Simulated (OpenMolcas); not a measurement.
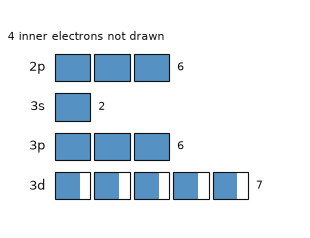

**Figure 1.** The outer shells of the leading configuration of the lowest level: a box for each of the 2l + 1 orbitals, shaded by the share of the shell that is filled, with the electron count at the right.

**Multiconfigurational calculation for Co²⁺ (part 1 of 2)**

Co²⁺, among 6 point charges of −1 e at 1.93 Å, octahedron (Oh), whose field is part of the energies. Computed at this level: state-averaged CASSCF, active space 7 electrons in the shell 3d, basis ANO-RCC-VTZP, DKH2 scalar Hamiltonian, spin-orbit coupling by RASSI with atomic mean-field integrals (OpenMolcas).

### Key numbers

- outcome: converged
- energy of the lowest spin-free term: −1394.31170 hartree
- energy of the lowest spin-orbit level: −1394.31508 hartree
- largest spread among components of a term: 0.0 cm⁻¹
- hardware: 1 CPU thread, shared host
- wall time: 10 s

### Remarks

Without dynamic correlation the splittings between terms come out too large, often by 20 to 50 %. Limits: point charges lack covalency, field too small at true ligand charges; small active space favours high spin, ground spin may be wrong.

### Input file
```
&GATEWAY
Coord
1

Co 0.0 0.0 0.0
Basis=ANO-RCC-VTZP
Group=XYZ
NoMove
AngMom=0.0 0.0 0.0
AMFI
XField
3 Angstrom 0
1.930000 0.000000 0.000000 -1.000000
0.000000 1.930000 0.000000 -1.000000
0.000000 0.000000 1.930000 -1.000000
&SEWARD
&RASSCF
FileOrb=start.orb
Symmetry=1
Spin=4
nActEl=7 0 0
Inactive=3 6
Ras2=5 0
CIRoot=10 10 1
SDav=10
CIMx=300
Iter=120 100
PrWF=0.3
OrbListing=Nothing
MaxOrb=0
>>> COPY $Project.JobIph JOB001
&RASSCF
FileOrb=start.orb
Symmetry=1
Spin=2
nActEl=7 0 0
Inactive=3 6
Ras2=5 0
CIRoot=40 40 1
SDav=40
CIMx=300
Iter=120 100
PrWF=0.3
OrbListing=Nothing
MaxOrb=0
>>> COPY $Project.JobIph JOB002
&RASSI
NrOfJobIphs=2 10 40
1 2 3 4 5 6 7 8 9 10
1 2 3 4 5 6 7 8 9 10 11 12 13 14 15 16 17 18 19 20 21 22 23 24 25 26 27
28 29 30 31 32 33 34 35 36 37 38 39 40
IphNames
JOB001
JOB002
EJob
SpinOrbit
DIPRint=1.0
SOCoupling=1000.0
Subsets=2
Property=9
'ANGMOM' 1 'ANGMOM' 2 'ANGMOM' 3 'MLTPL  1' 1 'MLTPL  1' 2 'MLTPL  1' 3
'AMFI' 1 'AMFI' 2 'AMFI' 3
SOProperty=3
'ANGMOM' 1 'ANGMOM' 2 'ANGMOM' 3
```

The file start.orb holds starting orbitals from an earlier step. A driver script formed the levels outside the program, from RASSI's spin-orbit matrix and the active-space energies, averaged over the components of each term or state.

Run as:
```bash
OMP_NUM_THREADS=1 MOLCAS_MEM=1689 MOLCAS_PROJECT=a pymolcas a.inp > a.log  # once for each step of the input, in one work folder
```

### Log (extracts)
```
--- SEWARD ---
Basis set label: CO.ANO-RCC...6S5P3D2F1G.

      Electronic valence basis set:
      ------------------
      Associated Effective Charge  27.000000 au
      Associated Actual Charge     27.000000 au
      Nuclear Model: Point charge

      Shell  nPrim  nBasis  Cartesian Spherical Contaminant
         s      21       6        X
         p      15       5        X
         d      10       3                 X
         f       6       2                 X
         g       4       1                 X
                  Relativistic Douglas-Kroll-Hess integrals:
                    - DKH order of Hamiltonian: 2
                    - DKH order of Properties : 0
                  Atomic mean-field integrals
--- RASSCF ---
Wave function specifications:
      -----------------------------

      Number of closed shell electrons          18
      Number of electrons in active shells       7
      Max number of holes in RAS1 space          0
      Max nr of electrons in RAS3 space          0
      Number of inactive orbitals                9
      Number of active orbitals                  5
      Number of secondary orbitals              45
      Spin quantum number                      1.5
      State symmetry                             1
Orbital specifications:
      -----------------------

      Symmetry species                           1   2
                                                ag  au
      Frozen orbitals                            0   0
      Inactive orbitals                          3   6
      Active orbitals                            5   0
      RAS1 orbitals                              0   0
      RAS2 orbitals                              5   0
      RAS3 orbitals                              0   0
      Secondary orbitals                        22  23
      Deleted orbitals                           0   0
      Number of basis functions                 30  29
      Number of CSFs                            10
      Number of root(s) required                10
      Iter CI   SX   CI       RASSCF       Energy    max ROT     max BLB   max BLB  Level Ln srch  Step   QN
          iter iter root      energy       change     param      element    value   shift minimum  type update
 Nr of preliminary CI iterations:   1
      Total energies have been shifted. Add                -1000.00 au
        1   1    9    0  -394.21971929    0.00E+00  -8.48E-02    6  14 1  2.40E-01*  0.22   0.00    SX    NO
        2   1    9    0  -394.25301633   -3.33E-02* -4.13E-02    4  10 2  2.00E-01*  0.47   0.00    SX    NO
        3   1    8    0  -394.26885095   -1.58E-02* -2.77E-02    6  12 2 -1.09E-01*  0.31   0.00    SX    NO
        4   1    8    0  -394.27348074   -4.63E-03* -1.85E-02    4  10 2  7.65E-02*  0.41   0.00    SX    NO
        5   1    8    0  -394.27598271   -2.50E-03* -7.00E-03    6  12 2 -5.02E-02*  0.34   0.61    QN   YES
        6   1    6    0  -394.27779573   -1.81E-03* -2.35E-04    6  12 2 -9.79E-04*  0.37   1.01    QN   YES
        7   1    6    0  -394.27779643   -6.98E-07* -8.61E-05    8  16 1  1.53E-04*  0.37   1.21    QN   YES
        8   1    5    0  -394.27779649   -5.71E-08* -1.66E-05    5  13 1 -4.10E-05   0.37   1.18    QN   YES
        9   1    4    0  -394.27779649   -2.85E-09   1.40E-06    5  11 2  1.09E-05   0.37   1.09    QN   YES
      Convergence after  9 iterations
       10   1    4    0  -394.27779649   -5.50E-11   1.40E-06    5  11 2  1.09E-06   0.37   1.09    QN   YES
      Natural orbitals and occupation numbers for root  1
      sym 1:   1.143481   1.856519   1.000000   1.856519   1.143481
      Natural orbitals and occupation numbers for root  2
      sym 1:   1.859065   1.140935   1.140935   1.859065   1.000000
      Natural orbitals and occupation numbers for root  3
      sym 1:   1.854761   1.854761   1.145239   1.145239   1.000000
::    RASSCF root number  1 Total energy:  -1394.31169872
::    RASSCF root number  2 Total energy:  -1394.31169872
::    RASSCF root number  3 Total energy:  -1394.31169872
::    RASSCF root number  4 Total energy:  -1394.30033418
::    RASSCF root number  5 Total energy:  -1394.30033418
::    RASSCF root number  6 Total energy:  -1394.30033418
::    RASSCF root number  7 Total energy:  -1394.28632375
::    RASSCF root number  8 Total energy:  -1394.21851416
::    RASSCF root number  9 Total energy:  -1394.21851416
::    RASSCF root number 10 Total energy:  -1394.21851416
--- RASSCF ---
Wave function specifications:
      -----------------------------

      Number of closed shell electrons          18
      Number of electrons in active shells       7
      Max number of holes in RAS1 space          0
      Max nr of electrons in RAS3 space          0
      Number of inactive orbitals                9
      Number of active orbitals                  5
      Number of secondary orbitals              45
      Spin quantum number                      0.5
      State symmetry                             1
Orbital specifications:
      -----------------------

      Symmetry species                           1   2
                                                ag  au
      Frozen orbitals                            0   0
      Inactive orbitals                          3   6
      Active orbitals                            5   0
      RAS1 orbitals                              0   0
      RAS2 orbitals                              5   0
      RAS3 orbitals                              0   0
      Secondary orbitals                        22  23
      Deleted orbitals                           0   0
      Number of basis functions                 30  29
      Number of CSFs                            40
      Number of root(s) required                40
      Iter CI   SX   CI       RASSCF       Energy    max ROT     max BLB   max BLB  Level Ln srch  Step   QN
          iter iter root      energy       change     param      element    value   shift minimum  type update
 Nr of preliminary CI iterations:   1
      Total energies have been shifted. Add                -1000.00 au
        1   1    7    0  -394.15636837    0.00E+00   5.29E-03    8  16 1 -1.57E-02*  0.37   0.00    SX    NO
        2   1    8    0  -394.15662688   -2.59E-04*  2.02E-03    4  12 2 -1.45E-02*  0.35   0.00    SX    NO
        3   1    8    0  -394.15668248   -5.56E-05* -1.80E-03    4  12 2  6.65E-03*  0.36   0.00    SX    NO
        4   1    8    0  -394.15670535   -2.29E-05*  1.13E-03    4  12 2 -5.36E-03*  0.35   0.00    SX    NO
        5   1    7    0  -394.15671571   -1.04E-05*  4.58E-04    4  12 2  3.49E-03*  0.36   0.59    LS   YES
        6   1    6    0  -394.15672499   -9.28E-06*  3.74E-05    4  12 2 -1.08E-04*  0.36   1.00    QN   YES
        7   1    5    0  -394.15672501   -2.28E-08*  2.22E-05    4  12 2 -2.94E-05   0.36   1.46    QN   YES
        8   1    4    0  -394.15672502   -2.76E-09  -1.67E-06    4  12 2  3.20E-06   0.36   1.02    QN   YES
      Convergence after  8 iterations
        9   1    4    0  -394.15672502   -2.09E-11  -1.67E-06    4  12 2  1.12E-06   0.36   1.02    QN   YES
      Natural orbitals and occupation numbers for root  1
      sym 1:   0.487371   1.811326   1.750163   1.821334   1.129806
      Natural orbitals and occupation numbers for root  2
      sym 1:   0.487371   1.129806   1.838386   1.767214   1.777223
      Natural orbitals and occupation numbers for root  3
      sym 1:   1.361680   1.413720   1.617756   1.558871   1.047972
::    RASSCF root number  1 Total energy:  -1394.22681748
::    RASSCF root number  2 Total energy:  -1394.22681748
::    RASSCF root number  3 Total energy:  -1394.22157445
::    RASSCF root number  4 Total energy:  -1394.22157445
::    RASSCF root number  5 Total energy:  -1394.22157445
::    RASSCF root number  6 Total energy:  -1394.22118825
::    RASSCF root number  7 Total energy:  -1394.22118825
::    RASSCF root number  8 Total energy:  -1394.22118825
::    RASSCF root number  9 Total energy:  -1394.21680826
::    RASSCF root number 10 Total energy:  -1394.19552616
::    RASSCF root number 11 Total energy:  -1394.19552616
::    RASSCF root number 12 Total energy:  -1394.19552616
::    RASSCF root number 13 Total energy:  -1394.19260543
::    RASSCF root number 14 Total energy:  -1394.19260543
::    RASSCF root number 15 Total energy:  -1394.19260543
::    RASSCF root number 16 Total energy:  -1394.19090463
::    RASSCF root number 17 Total energy:  -1394.19090463
::    RASSCF root number 18 Total energy:  -1394.19090463
::    RASSCF root number 19 Total energy:  -1394.18863548
::    RASSCF root number 20 Total energy:  -1394.18863548
::    RASSCF root number 21 Total energy:  -1394.18134835
::    RASSCF root number 22 Total energy:  -1394.18134835
::    RASSCF root number 23 Total energy:  -1394.18134835
::    RASSCF root number 24 Total energy:  -1394.17942645
::    RASSCF root number 25 Total energy:  -1394.17942645
::    RASSCF root number 26 Total energy:  -1394.17700411
::    RASSCF root number 27 Total energy:  -1394.17700411
::    RASSCF root number 28 Total energy:  -1394.17700411
::    RASSCF root number 29 Total energy:  -1394.10720636
::    RASSCF root number 30 Total energy:  -1394.10720636
```

(Continued in part 2.)
